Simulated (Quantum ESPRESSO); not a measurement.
## Relaxation of cell and atoms of CrB (part 1 of 3)

System: CrB (4 atoms in the cell).
Method: Kohn-Sham DFT of a periodic cell, PBEsol, GBRV 1.5 PBEsol, spin-polarised (Quantum ESPRESSO 7.5).

The structure derives from an entry of the Crystallography Open Database.

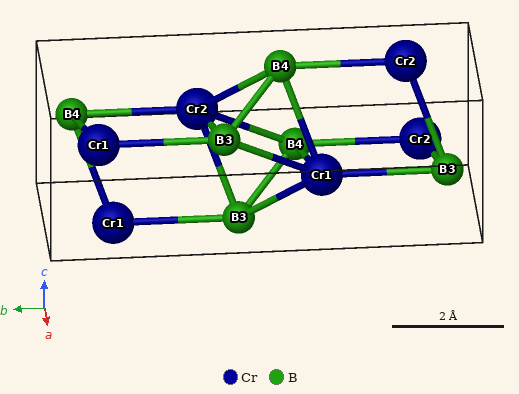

*The structure (ball-and-stick view of the cell 2 times as large as that of the calculation, set on its symmetry axes, seen at an oblique angle; atoms are numbered from 1 in the order of the input). An atom can appear more than once, as a periodic image.*

Near neighbours in the periodic cell (some may lie outside the picture): Cr has 7 B at 2.18 to 2.28 Å; B has 2 B at 1.79 Å and 7 Cr at 2.18 to 2.28 Å.

Input:
```
&CONTROL
  calculation = 'vc-relax'
  prefix = 'pwscf'
  outdir = './tmp'
  pseudo_dir = './pseudo'
  tprnfor = .true.
  tstress = .true.
  disk_io = 'low'
  nstep = 40
  forc_conv_thr = 0.0004
  etot_conv_thr = 1d-05
/
&SYSTEM
  ibrav = 0
  nat = 4
  ntyp = 2
  ecutwfc = 45
  ecutrho = 360
  nbnd = 28
  occupations = 'smearing'
  smearing = 'fd'
  degauss = 0.00367493
  nspin = 2
  starting_magnetization(1) = 0.2143
  starting_magnetization(2) = 0
/
&ELECTRONS
  conv_thr = 8d-10
  electron_maxstep = 120
  mixing_beta = 0.3
/
&IONS
  ion_dynamics = 'bfgs'
/
&CELL
  cell_dynamics = 'bfgs'
  press = 0
  press_conv_thr = 0.3
/
ATOMIC_SPECIES
Cr    51.9961 cr_pbesol_v1.5.uspp.F.UPF
B     10.8100 b_pbesol_v1.4.uspp.F.UPF
CELL_PARAMETERS angstrom
   1.4845000000   -3.9290000000    0.0000000000
   1.4845000000    3.9290000000    0.0000000000
   0.0000000000    0.0000000000    2.9320000000
ATOMIC_POSITIONS crystal
Cr     0.1445000000    0.8555000000    0.2500000000
Cr     0.8555000000    0.1445000000    0.7500000000
B      0.4350000000    0.5650000000    0.2500000000
B      0.5650000000    0.4350000000    0.7500000000
K_POINTS automatic
6 6 5 0 0 0
```

Hardware: 2 threads of Intel Xeon @ 2.70GHz, 189 GiB of memory available, shared host.

Command:
```bash
OMP_NUM_THREADS=1 mpirun -n 2 pw.x -nk 2 -in pw.in > pw.out
```

The program's output:
```
This program is part of the open-source Quantum ESPRESSO suite
     for quantum simulation of materials; please cite
         "P. Giannozzi et al., J. Phys.:Condens. Matter 21 395502 (2009);
         "P. Giannozzi et al., J. Phys.:Condens. Matter 29 465901 (2017);
         "P. Giannozzi et al., J. Chem. Phys. 152 154105 (2020);
          URL
     in publications or presentations arising from this work. More details at

     Message from routine setup:
     using ibrav=0 with symmetry is DISCOURAGED, use correct ibrav instead

     K-points division:     npool     =       2
     Subspace diagonalization in iterative solution of the eigenvalue problem:
     a serial algorithm will be used

     G-vector sticks info
     --------------------
     sticks:   dense  smooth     PW     G-vecs:    dense   smooth      PW
     Sum        1177     581    201                26605     9371    1885

     Using Slab Decomposition

     bravais-lattice index     =            0
     lattice parameter (alat)  =       7.9370  a.u.
     unit-cell volume          =     230.8090 (a.u.)^3
     number of atoms/cell      =            4
     number of atomic types    =            2
     number of electrons       =        34.00
     number of Kohn-Sham states=           28
     kinetic-energy cutoff     =      45.0000  Ry
     charge density cutoff     =     360.0000  Ry
     scf convergence threshold =      8.0E-10
     mixing beta               =       0.3000
     number of iterations used =            8  plain     mixing
     energy convergence thresh.=      1.0E-05
     force convergence thresh. =      4.0E-04
     press convergence thresh. =      3.0E-01
     Exchange-correlation= SLA  PW   PSX  PSC
                           (   1   4  10   8   0   0   0)
     nstep                     =           40

     celldm(1)=   7.937025  celldm(2)=   0.000000  celldm(3)=   0.000000
     celldm(4)=   0.000000  celldm(5)=   0.000000  celldm(6)=   0.000000

     crystal axes: (cart. coord. in units of alat)
               a(1) = (   0.353445  -0.935455   0.000000 )
               a(2) = (   0.353445   0.935455   0.000000 )
               a(3) = (   0.000000   0.000000   0.698080 )

     reciprocal axes: (cart. coord. in units 2 pi/alat)
               b(1) = (  1.414649 -0.534499  0.000000 )
               b(2) = (  1.414649  0.534499 -0.000000 )
               b(3) = ( -0.000000  0.000000  1.432501 )

     PseudoPot. # 1 for Cr read from file:
     cr_pbesol_v1.5.uspp.F.UPF
     Pseudo is Ultrasoft + core correction, Zval = 14.0
     Generated by new atomic code, or converted to UPF format
     Using radial grid of  857 points,  6 beta functions with:
                l(1) =   0
                l(2) =   0
                l(3) =   1
                l(4) =   1
                l(5) =   2
                l(6) =   2
     Q(r) pseudized with  8 coefficients,  rinner =    0.950   0.950   0.950
                                                       0.950   0.950

     PseudoPot. # 2 for B  read from file:
     b_pbesol_v1.4.uspp.F.UPF
     Pseudo is Ultrasoft + core correction, Zval =  3.0
     Generated by new atomic code, or converted to UPF format
     Using radial grid of  781 points,  4 beta functions with:
                l(1) =   0
                l(2) =   0
                l(3) =   1
                l(4) =   1
     Q(r) pseudized with  8 coefficients,  rinner =    1.100   1.100   1.100

     atomic species   valence    mass     pseudopotential
     Cr               14.00    51.99610     Cr( 1.00)
     B                 3.00    10.81000     B ( 1.00)

     Starting magnetic structure
     atomic species   magnetization
     Cr              0.214
     B               0.000

      8 Sym. Ops., with inversion, found ( 4 have fractional translation)

   Cartesian axes

     site n.     atom                  positions (alat units)
         1        Cr     tau(   1) = (   0.3534446   0.6651088   0.1745199  )
         2        Cr     tau(   2) = (   0.3534446  -0.6651088   0.5235598  )
         3        B      tau(   3) = (   0.3534446   0.1216092   0.1745199  )
         4        B      tau(   4) = (   0.3534446  -0.1216092   0.5235598  )

     number of k points=    39  Fermi-Dirac smearing, width (Ry)=  0.0037
                       cart. coord. in units 2pi/alat
        k(    1) = (   0.0000000   0.0000000   0.0000000), wk =   0.0055556
        k(    2) = (   0.0000000   0.0000000   0.2865002), wk =   0.0111111
        k(    3) = (   0.0000000   0.0000000   0.5730004), wk =   0.0111111
        k(    4) = (   0.2357748   0.0890832   0.0000000), wk =   0.0222222
        k(    5) = (   0.2357748   0.0890832   0.2865002), wk =   0.0444444
        k(    6) = (   0.2357748   0.0890832   0.5730004), wk =   0.0444444
        k(    7) = (   0.4715497   0.1781663   0.0000000), wk =   0.0222222
        k(    8) = (   0.4715497   0.1781663   0.2865002), wk =   0.0444444
        k(    9) = (   0.4715497   0.1781663   0.5730004), wk =   0.0444444
        k(   10) = (  -0.7073245  -0.2672495   0.0000000), wk =   0.0111111
        k(   11) = (  -0.7073245  -0.2672495   0.2865002), wk =   0.0222222
        k(   12) = (  -0.7073245  -0.2672495   0.5730004), wk =   0.0222222
        k(   13) = (   0.4715497  -0.0000000   0.0000000), wk =   0.0111111
        k(   14) = (   0.4715497  -0.0000000   0.2865002), wk =   0.0222222
        k(   15) = (   0.4715497  -0.0000000   0.5730004), wk =   0.0222222
        k(   16) = (   0.7073245   0.0890832   0.0000000), wk =   0.0222222
        k(   17) = (   0.7073245   0.0890832   0.2865002), wk =   0.0444444
        k(   18) = (   0.7073245   0.0890832   0.5730004), wk =   0.0444444
        k(   19) = (  -0.4715497  -0.3563327   0.0000000), wk =   0.0222222
        k(   20) = (  -0.4715497  -0.3563327   0.2865002), wk =   0.0444444
        k(   21) = (  -0.4715497  -0.3563327   0.5730004), wk =   0.0444444
        k(   22) = (  -0.2357748  -0.2672495   0.0000000), wk =   0.0222222
        k(   23) = (  -0.2357748  -0.2672495   0.2865002), wk =   0.0444444
        k(   24) = (  -0.2357748  -0.2672495   0.5730004), wk =   0.0444444
        k(   25) = (   0.0000000  -0.1781663   0.0000000), wk =   0.0111111
        k(   26) = (   0.0000000  -0.1781663   0.2865002), wk =   0.0222222
        k(   27) = (   0.0000000  -0.1781663   0.5730004), wk =   0.0222222
        k(   28) = (   0.9430994  -0.0000000   0.0000000), wk =   0.0111111
        k(   29) = (   0.9430994  -0.0000000   0.2865002), wk =   0.0222222
        k(   30) = (   0.9430994  -0.0000000   0.5730004), wk =   0.0222222
        k(   31) = (  -0.2357748  -0.4454158   0.0000000), wk =   0.0222222
        k(   32) = (  -0.2357748  -0.4454158   0.2865002), wk =   0.0444444
        k(   33) = (  -0.2357748  -0.4454158   0.5730004), wk =   0.0444444
        k(   34) = (  -0.0000000  -0.3563327   0.0000000), wk =   0.0111111
        k(   35) = (  -0.0000000  -0.3563327   0.2865002), wk =   0.0222222
        k(   36) = (  -0.0000000  -0.3563327   0.5730004), wk =   0.0222222
        k(   37) = (  -1.4146490   0.0000000   0.0000000), wk =   0.0055556
        k(   38) = (  -1.4146490   0.0000000   0.2865002), wk =   0.0111111
        k(   39) = (  -1.4146490   0.0000000   0.5730004), wk =   0.0111111

     Dense  grid:    26605 G-vectors     FFT dimensions: (  48,  48,  36)

     Smooth grid:     9371 G-vectors     FFT dimensions: (  36,  36,  24)

     Check: negative core charge=   -0.000009
     Generating pointlists ...
     new r_m :   0.2139 (alat units)  1.6977 (a.u.) for type    1
     new r_m :   0.1755 (alat units)  1.3928 (a.u.) for type    2

     Initial potential from superposition of free atoms

     starting charge      31.9994, renormalised to      34.0000

     negative rho (up, down):  9.751E-04 6.260E-04
     Starting wfcs are   28 randomized atomic wfcs

     Self-consistent Calculation

     iteration #  1     ecut=    45.00 Ry     beta= 0.30
     Davidson diagonalization with overlap
     ethr =  1.00E-02,  avg # of iterations =  3.9

     negative rho (up, down):  1.255E-03 1.482E-03

     total energy              =    -362.08569602 Ry
     estimated scf accuracy    <       6.72663072 Ry

     total magnetization       =     1.39 Bohr mag/cell
     absolute magnetization    =     1.60 Bohr mag/cell

     iteration #  2     ecut=    45.00 Ry     beta= 0.30
     Davidson diagonalization with overlap
     ethr =  1.00E-02,  avg # of iterations =  2.1

     negative rho (up, down):  8.196E-04 1.620E-03

     total energy              =    -363.47850131 Ry
     estimated scf accuracy    <       0.73642173 Ry

     total magnetization       =     2.63 Bohr mag/cell
     absolute magnetization    =     3.11 Bohr mag/cell

     iteration #  3     ecut=    45.00 Ry     beta= 0.30
     Davidson diagonalization with overlap
     ethr =  2.17E-03,  avg # of iterations =  1.5

     negative rho (up, down):  5.404E-04 2.142E-03

     total energy              =    -363.62024413 Ry
     estimated scf accuracy    <       0.07462457 Ry

     total magnetization       =     2.11 Bohr mag/cell
     absolute magnetization    =     2.50 Bohr mag/cell

     iteration #  4     ecut=    45.00 Ry     beta= 0.30
     Davidson diagonalization with overlap
     ethr =  2.19E-04,  avg # of iterations =  3.2

     negative rho (up, down):  4.030E-04 2.105E-03

     total energy              =    -363.63751431 Ry
     estimated scf accuracy    <       0.02484731 Ry

     total magnetization       =     1.85 Bohr mag/cell
     absolute magnetization    =     2.20 Bohr mag/cell

     iteration #  5     ecut=    45.00 Ry     beta= 0.30
     Davidson diagonalization with overlap
     ethr =  7.31E-05,  avg # of iterations =  1.8

     negative rho (up, down):  3.050E-04 2.107E-03

     total energy              =    -363.64556104 Ry
     estimated scf accuracy    <       0.02004605 Ry

     total magnetization       =     1.40 Bohr mag/cell
     absolute magnetization    =     1.69 Bohr mag/cell

     iteration #  6     ecut=    45.00 Ry     beta= 0.30
     Davidson diagonalization with overlap
     ethr =  5.90E-05,  avg # of iterations =  1.7

     negative rho (up, down):  4.730E-04 1.595E-03

     total energy              =    -363.65441423 Ry
     estimated scf accuracy    <       0.01405527 Ry

     total magnetization       =     0.88 Bohr mag/cell
     absolute magnetization    =     1.07 Bohr mag/cell

     iteration #  7     ecut=    45.00 Ry     beta= 0.30
     Davidson diagonalization with overlap
     ethr =  4.13E-05,  avg # of iterations =  1.5

     negative rho (up, down):  5.876E-04 1.366E-03

     total energy              =    -363.65878335 Ry
     estimated scf accuracy    <       0.00076041 Ry

     total magnetization       =     0.49 Bohr mag/cell
     absolute magnetization    =     0.61 Bohr mag/cell

     iteration #  8     ecut=    45.00 Ry     beta= 0.30
     Davidson diagonalization with overlap
     ethr =  2.24E-06,  avg # of iterations =  3.5

     negative rho (up, down):  7.597E-04 9.646E-04

     total energy              =    -363.65885235 Ry
     estimated scf accuracy    <       0.00049604 Ry

     total magnetization       =     0.43 Bohr mag/cell
     absolute magnetization    =     0.53 Bohr mag/cell

     iteration #  9     ecut=    45.00 Ry     beta= 0.30
     Davidson diagonalization with overlap
     ethr =  1.46E-06,  avg # of iterations =  2.0

     negative rho (up, down):  7.758E-04 9.164E-04

     total energy              =    -363.65986003 Ry
     estimated scf accuracy    <       0.00018643 Ry

     total magnetization       =     0.20 Bohr mag/cell
     absolute magnetization    =     0.24 Bohr mag/cell

     iteration # 10     ecut=    45.00 Ry     beta= 0.30
     Davidson diagonalization with overlap
     ethr =  5.48E-07,  avg # of iterations =  1.1

     negative rho (up, down):  8.243E-04 8.301E-04

     total energy              =    -363.65971654 Ry
     estimated scf accuracy    <       0.00011620 Ry

     total magnetization       =     0.15 Bohr mag/cell
     absolute magnetization    =     0.18 Bohr mag/cell

[... 76 further cycles ...]
     iteration #  5     ecut=    45.00 Ry     beta= 0.30
     Davidson diagonalization with overlap
     ethr =  1.12E-05,  avg # of iterations =  2.4

     negative rho (up, down):  9.363E-04 9.363E-04

     total energy              =    -363.66534279 Ry
     estimated scf accuracy    <       0.00248654 Ry

     total magnetization       =     0.00 Bohr mag/cell
     absolute magnetization    =     0.00 Bohr mag/cell

     iteration #  6     ecut=    45.00 Ry     beta= 0.30
     Davidson diagonalization with overlap
     ethr =  7.31E-06,  avg # of iterations =  2.0

     negative rho (up, down):  9.008E-04 9.008E-04

     total energy              =    -363.66582195 Ry
     estimated scf accuracy    <       0.00020789 Ry

     total magnetization       =     0.00 Bohr mag/cell
     absolute magnetization    =     0.00 Bohr mag/cell

     iteration #  7     ecut=    45.00 Ry     beta= 0.30
     Davidson diagonalization with overlap
     ethr =  6.11E-07,  avg # of iterations =  2.2

     negative rho (up, down):  9.022E-04 9.022E-04

     total energy              =    -363.66586902 Ry
     estimated scf accuracy    <       0.00002126 Ry

     total magnetization       =     0.00 Bohr mag/cell
     absolute magnetization    =     0.00 Bohr mag/cell

     iteration #  8     ecut=    45.00 Ry     beta= 0.30
     Davidson diagonalization with overlap
     ethr =  6.25E-08,  avg # of iterations =  1.4

     negative rho (up, down):  9.009E-04 9.009E-04

     total energy              =    -363.66587185 Ry
     estimated scf accuracy    <       0.00000031 Ry

     total magnetization       =     0.00 Bohr mag/cell
     absolute magnetization    =     0.00 Bohr mag/cell

     iteration #  9     ecut=    45.00 Ry     beta= 0.30
     Davidson diagonalization with overlap
     ethr =  9.13E-10,  avg # of iterations =  2.6

     negative rho (up, down):  9.009E-04 9.009E-04

     total energy              =    -363.66587200 Ry
     estimated scf accuracy    <       0.00000013 Ry

     total magnetization       =     0.00 Bohr mag/cell
     absolute magnetization    =     0.00 Bohr mag/cell

     iteration # 10     ecut=    45.00 Ry     beta= 0.30
     Davidson diagonalization with overlap
     ethr =  3.74E-10,  avg # of iterations =  1.1

     negative rho (up, down):  9.008E-04 9.008E-04

     total energy              =    -363.66587202 Ry
     estimated scf accuracy    <       0.00000002 Ry

     total magnetization       =     0.00 Bohr mag/cell
     absolute magnetization    =     0.00 Bohr mag/cell

     iteration # 11     ecut=    45.00 Ry     beta= 0.30
     Davidson diagonalization with overlap
     ethr =  4.47E-11,  avg # of iterations =  2.0

     negative rho (up, down):  9.007E-04 9.007E-04

     total energy              =    -363.66587203 Ry
     estimated scf accuracy    <          1.9E-09 Ry

     total magnetization       =     0.00 Bohr mag/cell
     absolute magnetization    =     0.00 Bohr mag/cell

     iteration # 12     ecut=    45.00 Ry     beta= 0.30
     Davidson diagonalization with overlap
     ethr =  5.73E-12,  avg # of iterations =  2.0

     negative rho (up, down):  9.007E-04 9.007E-04
```

Timing: the PBEsol cell relaxation behind this (4 atoms in its input) needed 4.8 min on 2 MPI ranks of Intel Xeon at 2.7 GHz. The machine was shared with other jobs, which can slow a run.
